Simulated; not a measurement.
# GeH4 (singlet): wB97M-V, B2PLYP, RKS PBE0 over a scan of the distance Ge1–H2, 6-31G

How well do these functionals follow the top wave-function level for GeH4 (singlet) over a scan of the distance Ge1–H2?

The runs use an electronic-structure code, Gaussian basis; 6-31G, all electrons in the functionals, frozen cores in the correlation of double hybrids and RPA.

The runs, in order: wB97M-V, B2PLYP, RKS PBE0, at 1.200 Å; 1.414 Å; 1.534 Å; 1.701 Å; 1.889 Å; 2.149 Å; 2.471 Å; 2.786 Å; 3.293 Å; 4.197 Å; 5.123 Å (not every functional at every point).

## Step 1: The geometry

The geometry derives from a PBE0/def2-TZVP stationary point (not a proven minimum). One bond is set to the value named and the two fragments are kept rigid. No spin-orbit coupling is included. The filled d shell of Ge may be among the frozen orbitals whatever the setting's name suggests; the logs give the count.

5 atoms, charge 0, spin multiplicity 1.

Atoms are counted from 1 here; the program's logs count them from 0.

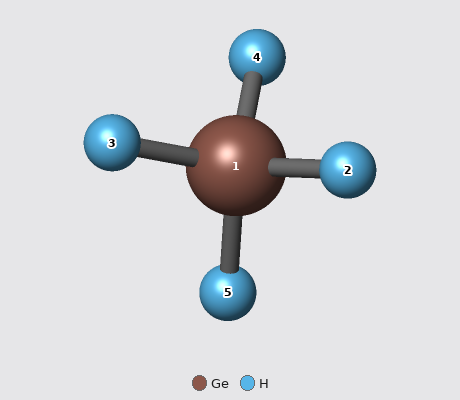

The geometry (germanium brown, hydrogen blue); atoms are numbered from 1 in the order of the file.

No dispersion term is added; wB97M-V holds VV10 nonlocal correlation.

The geometry shown and the zero of energy belong to the point 1.534 Å. The yardstick, FCI, and other wave-function levels (R restricted, U unrestricted, valence and pair active spaces) come from earlier runs.

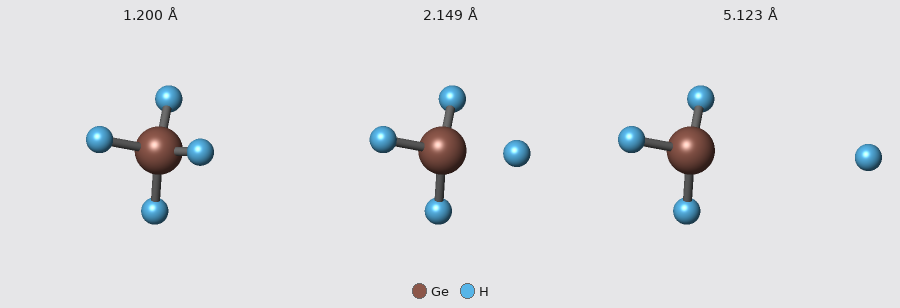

Three points of the scan; sticks are drawn by distance.

## Step 2: wB97M-V, 1.200 Å

Contents of in.yaml:

```yaml
crystal:
  periodic: [false, false, false]
  atoms:
    - {symbol: Ge, position_ang: [0.002533, 0.002542, 0.002538]}
    - {symbol: H, position_ang: [0.694154, 0.696411, 0.695508]}
    - {symbol: H, position_ang: [-0.885353, -0.881480, 0.888198]}
    - {symbol: H, position_ang: [-0.881291, 0.887055, -0.886686]}
    - {symbol: H, position_ang: [0.889921, -0.885149, -0.879946]}
basis:
  gaussian: {orbitals: 6-31G}
hamiltonian: {xc: {name: wB97M-V}}
output: {orbitals: {seedname: orbitals}}
```

Started as:

```
> dft run in.yaml --threads 1 --pin off --events-out ev --progress --plain --max-ram 4096MiB --backend cpu
```

Log (excerpt; [...] marks lines left out):

```text
Functional definition: wB97M-V
  name "wB97M-V"
  cite "Mardirossian & Head-Gordon, J. Chem. Phys. 144, 214110 (2016) doi:10.1063/1.4952647"
  cite "Becke, J. Chem. Phys. 107, 8554 (1997) doi:10.1063/1.475007"
  cite "Vydrov & Van Voorhis, J. Chem. Phys. 133, 244103 (2010) doi:10.1063/1.3521275"
  # Of w^i u^j: cxij and so on, Table III.
[...]
  gx(w, u) = 1 - cx + cx01*u + cx10*w
  gss(w, u) = css00 + css04*u^4 + css10*w + css20*w^2 + css43*w^4*u^3
  gos(w, u) = cos00 + cos10*w + (cos20 + cos21*u)*w^2 + (cos60 + cos61*u)*w^6
[...]
      + integral(e_c_pw_mod_opposite_spin*gos(b97_w_opposite, b97_u_opposite)) + vv10(b, c)
378 factors; integrals over basis functions are off by at most 7.7e-4 eV
116 factors; integrals over basis functions are off by at most 3.9e-6 eV
[...]
mean field -56567.79695655 eV, -2078.8281951233 hartree, gradient 5.0e-5 eV, S^2 0.000000; 0 other end points of the search recorded, 0 dependent functions left out
reference -56567.79699642 eV, -2078.8281965885 hartree; 18, 18 occupied and 19, 19 virtual orbitals, 378 factors
Total energy: -56567.79699642 eV, -2078.8281965885 hartree
```

It took 2.1 s on 1 thread of AMD EPYC 7R13, shared host.

## Step 3: wB97M-V, 1.414 Å

Contents of in.yaml:

```yaml
crystal:
  periodic: [false, false, false]
  atoms:
    - {symbol: Ge, position_ang: [0.000912, 0.000915, 0.000914]}
    - {symbol: H, position_ang: [0.815870, 0.818524, 0.817464]}
    - {symbol: H, position_ang: [-0.886975, -0.883107, 0.886572]}
    - {symbol: H, position_ang: [-0.882912, 0.885428, -0.888311]}
    - {symbol: H, position_ang: [0.888301, -0.886775, -0.881570]}
basis:
  gaussian: {orbitals: 6-31G}
hamiltonian: {xc: {name: wB97M-V}}
output: {forces: true, orbitals: {seedname: orbitals}}
```

Launched as before.

Log (excerpt; [...] marks lines left out):

```text
Functional definition: wB97M-V
  name "wB97M-V"
  cite "Mardirossian & Head-Gordon, J. Chem. Phys. 144, 214110 (2016) doi:10.1063/1.4952647"
  cite "Becke, J. Chem. Phys. 107, 8554 (1997) doi:10.1063/1.475007"
  cite "Vydrov & Van Voorhis, J. Chem. Phys. 133, 244103 (2010) doi:10.1063/1.3521275"
  # Of w^i u^j: cxij and so on, Table III.
[...]
  gx(w, u) = 1 - cx + cx01*u + cx10*w
[...]
Atom 1 at     0.815870     0.818524     0.817464 Å, force     1.461345     1.466054     1.464200 eV/Å
Atom 2 at    -0.886975    -0.883107     0.886572 Å, force     0.012774     0.012496    -0.069643 eV/Å
Atom 3 at    -0.882912     0.885428    -0.888311 Å, force     0.012599    -0.069684     0.012794 eV/Å
Atom 4 at     0.888301    -0.886775    -0.881570 Å, force    -0.069667     0.012666     0.012467 eV/Å
Dipole moment:     0.025839     0.025923     0.025890 e Å
```

Wall time 2.8 s (1 thread of AMD EPYC 7R13, shared host).

## Step 4: wB97M-V, 1.534 Å

Contents of in.yaml:

```yaml
crystal:
  periodic: [false, false, false]
  atoms:
    - {symbol: Ge, position_ang: [0.000000, 0.000000, 0.000000]}
    - {symbol: H, position_ang: [0.884324, 0.887199, 0.886047]}
    - {symbol: H, position_ang: [-0.887886, -0.884021, 0.885661]}
    - {symbol: H, position_ang: [-0.883825, 0.884513, -0.889224]}
    - {symbol: H, position_ang: [0.887387, -0.887691, -0.882484]}
basis:
  gaussian: {orbitals: 6-31G}
hamiltonian: {xc: {name: wB97M-V}}
output: {orbitals: {seedname: orbitals}}
```

Launched as before.

Log (excerpt; [...] marks lines left out):

```text
Functional definition: wB97M-V
  name "wB97M-V"
  cite "Mardirossian & Head-Gordon, J. Chem. Phys. 144, 214110 (2016) doi:10.1063/1.4952647"
  cite "Becke, J. Chem. Phys. 107, 8554 (1997) doi:10.1063/1.475007"
  cite "Vydrov & Van Voorhis, J. Chem. Phys. 133, 244103 (2010) doi:10.1063/1.3521275"
  # Of w^i u^j: cxij and so on, Table III.
[...]
  gx(w, u) = 1 - cx + cx01*u + cx10*w
[...]
378 factors; integrals over basis functions are off by at most 4.6e-4 eV
116 factors; integrals over basis functions are off by at most 5.9e-6 eV
[...]
mean field -56569.34952822 eV, -2078.8852510799 hartree, gradient 1.3e-5 eV, S^2 0.000000; 0 other end points of the search recorded, 0 dependent functions left out
reference -56569.34956778 eV, -2078.8852525335 hartree; 18, 18 occupied and 19, 19 virtual orbitals, 378 factors
Total energy: -56569.34956778 eV, -2078.8852525335 hartree
```

Wall time 2.1 s (1 thread of AMD EPYC 7R13, shared host).

## Step 5: wB97M-V, 1.701 Å

Contents of in.yaml:

```yaml
crystal:
  periodic: [false, false, false]
  atoms:
    - {symbol: Ge, position_ang: [-0.001263, -0.001267, -0.001265]}
    - {symbol: H, position_ang: [0.979112, 0.982293, 0.981016]}
    - {symbol: H, position_ang: [-0.889148, -0.885286, 0.884398]}
    - {symbol: H, position_ang: [-0.885089, 0.883246, -0.890489]}
    - {symbol: H, position_ang: [0.886123, -0.888959, -0.883750]}
basis:
  gaussian: {orbitals: 6-31G}
hamiltonian: {xc: {name: wB97M-V}}
output: {orbitals: {seedname: orbitals}}
```

The command is unchanged.

Log (excerpt; [...] marks lines left out):

```text
Functional definition: wB97M-V
  name "wB97M-V"
  cite "Mardirossian & Head-Gordon, J. Chem. Phys. 144, 214110 (2016) doi:10.1063/1.4952647"
  cite "Becke, J. Chem. Phys. 107, 8554 (1997) doi:10.1063/1.475007"
  cite "Vydrov & Van Voorhis, J. Chem. Phys. 133, 244103 (2010) doi:10.1063/1.3521275"
  # Of w^i u^j: cxij and so on, Table III.
[...]
  gx(w, u) = 1 - cx + cx01*u + cx10*w
[...]
378 factors; integrals over basis functions are off by at most 4.6e-4 eV
116 factors; integrals over basis functions are off by at most 7.0e-6 eV
[...]
mean field -56569.15613334 eV, -2078.8781439492 hartree, gradient 3.3e-5 eV, S^2 0.000000; 0 other end points of the search recorded, 0 dependent functions left out
reference -56569.15617311 eV, -2078.8781454107 hartree; 18, 18 occupied and 19, 19 virtual orbitals, 378 factors
Total energy: -56569.15617311 eV, -2078.8781454107 hartree
```

It took 2 s on 1 thread of AMD EPYC 7R13, shared host.

From 1.534 Å: +4.5 kcal/mol.

## Step 6: wB97M-V, 1.889 Å

Contents of in.yaml:

```yaml
crystal:
  periodic: [false, false, false]
  atoms:
    - {symbol: Ge, position_ang: [-0.002687, -0.002696, -0.002692]}
    - {symbol: H, position_ang: [1.086041, 1.089570, 1.088155]}
    - {symbol: H, position_ang: [-0.890573, -0.886716, 0.882970]}
    - {symbol: H, position_ang: [-0.886513, 0.881817, -0.891916]}
    - {symbol: H, position_ang: [0.884699, -0.890387, -0.885177]}
basis:
  gaussian: {orbitals: 6-31G}
hamiltonian: {xc: {name: wB97M-V}}
output: {orbitals: {seedname: orbitals}}
```

The command is unchanged.

Log (excerpt; [...] marks lines left out):

```text
Functional definition: wB97M-V
  name "wB97M-V"
  cite "Mardirossian & Head-Gordon, J. Chem. Phys. 144, 214110 (2016) doi:10.1063/1.4952647"
  cite "Becke, J. Chem. Phys. 107, 8554 (1997) doi:10.1063/1.475007"
  cite "Vydrov & Van Voorhis, J. Chem. Phys. 133, 244103 (2010) doi:10.1063/1.3521275"
  # Of w^i u^j: cxij and so on, Table III.
[...]
  gx(w, u) = 1 - cx + cx01*u + cx10*w
[...]
378 factors; integrals over basis functions are off by at most 4.7e-4 eV
117 factors; integrals over basis functions are off by at most 5.7e-6 eV
[...]
mean field -56568.67110462 eV, -2078.8603194722 hartree, gradient 5.3e-5 eV, S^2 0.000000; 0 other end points of the search recorded, 0 dependent functions left out
reference -56568.67114476 eV, -2078.8603209476 hartree; 18, 18 occupied and 19, 19 virtual orbitals, 378 factors
Total energy: -56568.67114476 eV, -2078.8603209476 hartree
```

Run time: 2.3 s. Hardware: 1 thread of AMD EPYC 7R13, shared host.

From 1.534 Å: +15.6 kcal/mol.

## Step 7: wB97M-V, 2.149 Å

Contents of in.yaml:

```yaml
crystal:
  periodic: [false, false, false]
  atoms:
    - {symbol: Ge, position_ang: [-0.004657, -0.004672, -0.004666]}
    - {symbol: H, position_ang: [1.233922, 1.237932, 1.236325]}
    - {symbol: H, position_ang: [-0.892543, -0.888693, 0.880995]}
    - {symbol: H, position_ang: [-0.888482, 0.879841, -0.893890]}
    - {symbol: H, position_ang: [0.882729, -0.892364, -0.887150]}
basis:
  gaussian: {orbitals: 6-31G}
hamiltonian: {xc: {name: wB97M-V}}
output: {orbitals: {seedname: orbitals}}
```

Same command.

Log (excerpt; [...] marks lines left out):

```text
Functional definition: wB97M-V
  name "wB97M-V"
  cite "Mardirossian & Head-Gordon, J. Chem. Phys. 144, 214110 (2016) doi:10.1063/1.4952647"
  cite "Becke, J. Chem. Phys. 107, 8554 (1997) doi:10.1063/1.475007"
  cite "Vydrov & Van Voorhis, J. Chem. Phys. 133, 244103 (2010) doi:10.1063/1.3521275"
  # Of w^i u^j: cxij and so on, Table III.
[...]
  gx(w, u) = 1 - cx + cx01*u + cx10*w
[...]
378 factors; integrals over basis functions are off by at most 4.7e-4 eV
117 factors; integrals over basis functions are off by at most 6.3e-6 eV
[...]
mean field -56567.83862073 eV, -2078.8297262536 hartree, gradient 8.5e-5 eV, S^2 0.000000; 0 other end points of the search recorded, 0 dependent functions left out
reference -56567.83866141 eV, -2078.8297277486 hartree; 18, 18 occupied and 19, 19 virtual orbitals, 378 factors
Total energy: -56567.83866141 eV, -2078.8297277486 hartree
```

Run time: 2.1 s. Hardware: 1 thread of AMD EPYC 7R13, shared host.

From 1.534 Å: +34.8 kcal/mol.

## Step 8: wB97M-V, 2.471 Å

Contents of in.yaml:

```yaml
crystal:
  periodic: [false, false, false]
  atoms:
    - {symbol: Ge, position_ang: [-0.007097, -0.007120, -0.007111]}
    - {symbol: H, position_ang: [1.417067, 1.421673, 1.419827]}
    - {symbol: H, position_ang: [-0.894983, -0.891140, 0.878551]}
    - {symbol: H, position_ang: [-0.890922, 0.877393, -0.896335]}
    - {symbol: H, position_ang: [0.880290, -0.894811, -0.889595]}
basis:
  gaussian: {orbitals: 6-31G}
magnetization: {spin_polarized: true, initial_magnetization: 0}
hamiltonian: {xc: {name: wB97M-V}}
output: {forces: true, orbitals: {seedname: orbitals}}
```

Launched as before.

Log (excerpt; [...] marks lines left out):

```text
Functional definition: wB97M-V
  name "wB97M-V"
  cite "Mardirossian & Head-Gordon, J. Chem. Phys. 144, 214110 (2016) doi:10.1063/1.4952647"
  cite "Becke, J. Chem. Phys. 107, 8554 (1997) doi:10.1063/1.475007"
  cite "Vydrov & Van Voorhis, J. Chem. Phys. 133, 244103 (2010) doi:10.1063/1.3521275"
  # Of w^i u^j: cxij and so on, Table III.
[...]
  gx(w, u) = 1 - cx + cx01*u + cx10*w
[...]
Atom 1 at     1.417067     1.421673     1.419827 Å, force    -1.749926    -1.755562    -1.753283 eV/Å
Atom 2 at    -0.894983    -0.891140     0.878551 Å, force     0.140951     0.141540     0.171713 eV/Å
Atom 3 at    -0.890922     0.877393    -0.896335 Å, force     0.141020     0.171896     0.141247 eV/Å
Atom 4 at     0.880290    -0.894811    -0.889595 Å, force     0.171359     0.141471     0.141357 eV/Å
Dipole moment:    -0.190328    -0.190947    -0.190699 e Å
```

Run time: 5.5 s. Hardware: 1 thread of AMD EPYC 7R13, shared host.

From the report: ⟨S²⟩ of the determinant 0.000 (pure singlet: 0.00).

From 1.534 Å: +58.6 kcal/mol.

## Step 9: wB97M-V, 2.786 Å

Contents of in.yaml:

```yaml
crystal:
  periodic: [false, false, false]
  atoms:
    - {symbol: Ge, position_ang: [-0.009484, -0.009514, -0.009502]}
    - {symbol: H, position_ang: [1.596230, 1.601419, 1.599340]}
    - {symbol: H, position_ang: [-0.897369, -0.893535, 0.876159]}
    - {symbol: H, position_ang: [-0.893309, 0.874999, -0.898726]}
    - {symbol: H, position_ang: [0.877903, -0.897206, -0.891986]}
basis:
  gaussian: {orbitals: 6-31G}
magnetization: {spin_polarized: true, initial_magnetization: 0}
hamiltonian: {xc: {name: wB97M-V}}
output: {forces: true, orbitals: {seedname: orbitals}}
```

The command is unchanged.

Log:

```text
Functional definition: wB97M-V
  name "wB97M-V"
  cite "Mardirossian & Head-Gordon, J. Chem. Phys. 144, 214110 (2016) doi:10.1063/1.4952647"
  cite "Becke, J. Chem. Phys. 107, 8554 (1997) doi:10.1063/1.475007"
  cite "Vydrov & Van Voorhis, J. Chem. Phys. 133, 244103 (2010) doi:10.1063/1.3521275"
  # Of w^i u^j: cxij and so on, Table III.
  parameter omega = 0.3/bohr
  parameter cx = 0.15
  parameter cx01 = 1.007
  parameter cx10 = 0.259
  parameter css00 = 0.443
  parameter css04 = -1.437
  parameter css10 = -4.535
  parameter css20 = -3.390
  parameter css43 = 4.278
  parameter cos00 = 1.000
  parameter cos10 = 1.358
  parameter cos20 = 2.924
  parameter cos21 = -8.812
  parameter cos60 = -1.390
  parameter cos61 = 9.142
  parameter b = 6.0
  parameter c = 0.01
  gx(w, u) = 1 - cx + cx01*u + cx10*w
  gss(w, u) = css00 + css04*u^4 + css10*w + css20*w^2 + css43*w^4*u^3
  gos(w, u) = cos00 + cos10*w + (cos20 + cos21*u)*w^2 + (cos60 + cos61*u)*w^6
  exchange = spin_sum(e_x_unif_sr(omega)*gx(b97_w, b97_u_x)) + cx*exact_x_sr(omega) + exact_x_lr(omega)
  correlation = spin_sum(e_c_pw_mod_same_spin*gss(b97_w, b97_u_same))
      + integral(e_c_pw_mod_opposite_spin*gos(b97_w_opposite, b97_u_opposite)) + vv10(b, c)
379 factors; integrals over basis functions are off by at most 4.7e-4 eV
117 factors; integrals over basis functions are off by at most 7.7e-6 eV
mean field evaluation 1: about -56565.6722 eV, gradient 7.3e0 eV
mean field evaluation 2: about -56565.8127 eV, gradient 6.2e0 eV
mean field evaluation 4: about -56565.9118 eV, gradient 5.3e-1 eV
mean field evaluation 8: about -56565.9212 eV, gradient 2.6e-2 eV
mean field evaluation 16: about -56566.0021 eV, gradient 5.5e-1 eV
mean field -56566.08156225 eV, -2078.7651555455 hartree, gradient 1.9e-5 eV, S^2 0.498559; 1 other end points of the search recorded, 0 dependent functions left out
the calculation of the forces begins
reference -56566.08160362 eV, -2078.7651570656 hartree; 18, 18 occupied and 19, 19 virtual orbitals, 379 factors
Total energy: -56566.08160362 eV, -2078.7651570656 hartree
Atom 0 at    -0.009484    -0.009514    -0.009502 Å, force     0.546532     0.548134     0.547423 eV/Å
Atom 1 at     1.596230     1.601419     1.599340 Å, force    -0.867639    -0.870409    -0.869280 eV/Å
Atom 2 at    -0.897369    -0.893535     0.876159 Å, force     0.079997     0.080583     0.161173 eV/Å
Atom 3 at    -0.893309     0.874999    -0.898726 Å, force     0.080183     0.161277     0.080188 eV/Å
Atom 4 at     0.877903    -0.897206    -0.891986 Å, force     0.160926     0.080415     0.080496 eV/Å
Dipole moment:    -0.107561    -0.107910    -0.107769 e Å
```

Wall time 7.5 s (1 thread of AMD EPYC 7R13, shared host).

From the report: ⟨S²⟩ of the determinant 0.499 (pure singlet: 0.00).

From 1.534 Å: +75.4 kcal/mol.

## Step 10: wB97M-V, 3.293 Å

Contents of in.yaml:

```yaml
crystal:
  periodic: [false, false, false]
  atoms:
    - {symbol: Ge, position_ang: [-0.013325, -0.013368, -0.013351]}
    - {symbol: H, position_ang: [1.884599, 1.890725, 1.888270]}
    - {symbol: H, position_ang: [-0.901211, -0.897389, 0.872310]}
    - {symbol: H, position_ang: [-0.897150, 0.871145, -0.902575]}
    - {symbol: H, position_ang: [0.874062, -0.901059, -0.895835]}
basis:
  gaussian: {orbitals: 6-31G}
magnetization: {spin_polarized: true, initial_magnetization: 0}
hamiltonian: {xc: {name: wB97M-V}}
output: {orbitals: {seedname: orbitals}}
```

Same command.

Log (excerpt; [...] marks lines left out):

```text
Functional definition: wB97M-V
  name "wB97M-V"
  cite "Mardirossian & Head-Gordon, J. Chem. Phys. 144, 214110 (2016) doi:10.1063/1.4952647"
  cite "Becke, J. Chem. Phys. 107, 8554 (1997) doi:10.1063/1.475007"
  cite "Vydrov & Van Voorhis, J. Chem. Phys. 133, 244103 (2010) doi:10.1063/1.3521275"
  # Of w^i u^j: cxij and so on, Table III.
[...]
  gx(w, u) = 1 - cx + cx01*u + cx10*w
[...]
381 factors; integrals over basis functions are off by at most 4.7e-4 eV
117 factors; integrals over basis functions are off by at most 8.1e-6 eV
[...]
mean field -56565.66391625 eV, -2078.7498073381 hartree, gradient 9.5e-6 eV, S^2 0.875836; 3 other end points of the search recorded, 0 dependent functions left out
reference -56565.66395805 eV, -2078.7498088742 hartree; 18, 18 occupied and 19, 19 virtual orbitals, 381 factors
Total energy: -56565.66395805 eV, -2078.7498088742 hartree
```

Wall time 9 s (1 thread of AMD EPYC 7R13, shared host).

From the report: ⟨S²⟩ of the determinant 0.876 (pure singlet: 0.00). The determinant is far from a pure spin state, so its energy mixes those of several spin states (harmless only where they are near-degenerate, as at dissociation).

From 1.534 Å: +85.0 kcal/mol.

## Step 11: wB97M-V, 4.197 Å

Contents of in.yaml:

```yaml
crystal:
  periodic: [false, false, false]
  atoms:
    - {symbol: Ge, position_ang: [-0.020174, -0.020240, -0.020214]}
    - {symbol: H, position_ang: [2.398771, 2.406568, 2.403444]}
    - {symbol: H, position_ang: [-0.908060, -0.904261, 0.865447]}
    - {symbol: H, position_ang: [-0.904000, 0.864273, -0.909438]}
    - {symbol: H, position_ang: [0.867212, -0.907931, -0.902698]}
basis:
  gaussian: {orbitals: 6-31G}
magnetization: {spin_polarized: true, initial_magnetization: 0}
hamiltonian: {xc: {name: wB97M-V}}
output: {forces: true, orbitals: {seedname: orbitals}}
```

Launched as before.

Log:

```text
Functional definition: wB97M-V
  name "wB97M-V"
  cite "Mardirossian & Head-Gordon, J. Chem. Phys. 144, 214110 (2016) doi:10.1063/1.4952647"
  cite "Becke, J. Chem. Phys. 107, 8554 (1997) doi:10.1063/1.475007"
  cite "Vydrov & Van Voorhis, J. Chem. Phys. 133, 244103 (2010) doi:10.1063/1.3521275"
  # Of w^i u^j: cxij and so on, Table III.
  parameter omega = 0.3/bohr
  parameter cx = 0.15
  parameter cx01 = 1.007
  parameter cx10 = 0.259
  parameter css00 = 0.443
  parameter css04 = -1.437
  parameter css10 = -4.535
  parameter css20 = -3.390
  parameter css43 = 4.278
  parameter cos00 = 1.000
  parameter cos10 = 1.358
  parameter cos20 = 2.924
  parameter cos21 = -8.812
  parameter cos60 = -1.390
  parameter cos61 = 9.142
  parameter b = 6.0
  parameter c = 0.01
  gx(w, u) = 1 - cx + cx01*u + cx10*w
  gss(w, u) = css00 + css04*u^4 + css10*w + css20*w^2 + css43*w^4*u^3
  gos(w, u) = cos00 + cos10*w + (cos20 + cos21*u)*w^2 + (cos60 + cos61*u)*w^6
  exchange = spin_sum(e_x_unif_sr(omega)*gx(b97_w, b97_u_x)) + cx*exact_x_sr(omega) + exact_x_lr(omega)
  correlation = spin_sum(e_c_pw_mod_same_spin*gss(b97_w, b97_u_same))
      + integral(e_c_pw_mod_opposite_spin*gos(b97_w_opposite, b97_u_opposite)) + vv10(b, c)
379 factors; integrals over basis functions are off by at most 4.7e-4 eV
116 factors; integrals over basis functions are off by at most 9.1e-6 eV
mean field evaluation 1: about -56561.0470 eV, gradient 1.3e1 eV
mean field evaluation 2: about -56557.2712 eV, gradient 1.9e1 eV
mean field evaluation 4: about -56563.4165 eV, gradient 1.2e0 eV
mean field evaluation 8: about -56563.4440 eV, gradient 1.3e-2 eV
mean field evaluation 16: about -56563.4440 eV, gradient 1.7e-5 eV
mean field evaluation 32: about -56565.5368 eV, gradient 1.3e-3 eV
mean field evaluation 64: about -56565.5368 eV, gradient 5.0e-4 eV
mean field -56565.53680456 eV, -2078.7451360696 hartree, gradient 6.9e-5 eV, S^2 0.992049; 3 other end points of the search recorded, 0 dependent functions left out
the calculation of the forces begins
reference -56565.53684778 eV, -2078.7451376578 hartree; 18, 18 occupied and 19, 19 virtual orbitals, 379 factors
Total energy: -56565.53684778 eV, -2078.7451376578 hartree
Atom 0 at    -0.020174    -0.020240    -0.020214 Å, force    -0.098351    -0.098816    -0.098687 eV/Å
Atom 1 at     2.398771     2.406568     2.403444 Å, force    -0.017448    -0.017463    -0.017440 eV/Å
Atom 2 at    -0.908060    -0.904261     0.865447 Å, force    -0.005427    -0.004924     0.126431 eV/Å
Atom 3 at    -0.904000     0.864273    -0.909438 Å, force    -0.005125     0.126425    -0.005390 eV/Å
Atom 4 at     0.867212    -0.907931    -0.902698 Å, force     0.126351    -0.005222    -0.004914 eV/Å
Dipole moment:     0.013023     0.013064     0.013047 e Å
```

Wall time 15 s (1 thread of AMD EPYC 7R13, shared host).

From the report: ⟨S²⟩ of the determinant 0.992 (pure singlet: 0.00). The determinant is far from a pure spin state, so its energy mixes those of several spin states (harmless only where they are near-degenerate, as at dissociation).

From 1.534 Å: +87.9 kcal/mol.

[end of part 1 of 3]
